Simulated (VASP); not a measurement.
# Electronic density of states of GaSb

GaSb in the cubic space group F4̄3m; a = 6.131 Å. Computed with PBE-D3(BJ) in VASP (9 × 9 × 9 k-points). The cell was relaxed with PBE-D3(BJ). Zero is the Fermi level.

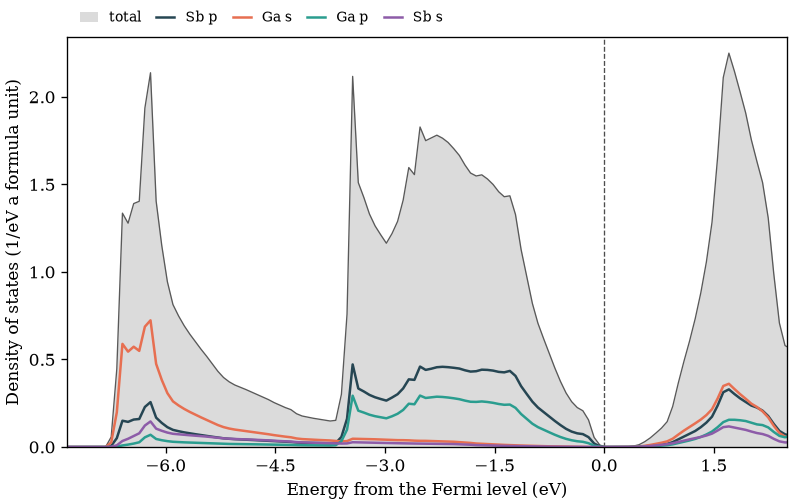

The density of states at the Fermi level is 0 per eV and formula unit. The Fermi level lies in a dip, since the 2 eV below it average 0.88. The filled states reach without a break from zero down to about −6.7 eV and hold 6 electrons a formula unit. The run's other 12 electrons a formula unit lie deeper. The curves by orbital count only what lies inside spheres round the atoms. No spin–orbit coupling is included, which for Sb changes the states noticeably.

Cost of the run (VASP, SCF and DOS, PBE+D3(BJ), GaSb, 2 atoms, k-mesh 9×9×9, cutoff 400 eV): 8.2 s of wall time on 2 MPI ranks of AMD EPYC 9R45 (Zen 5), shared host.
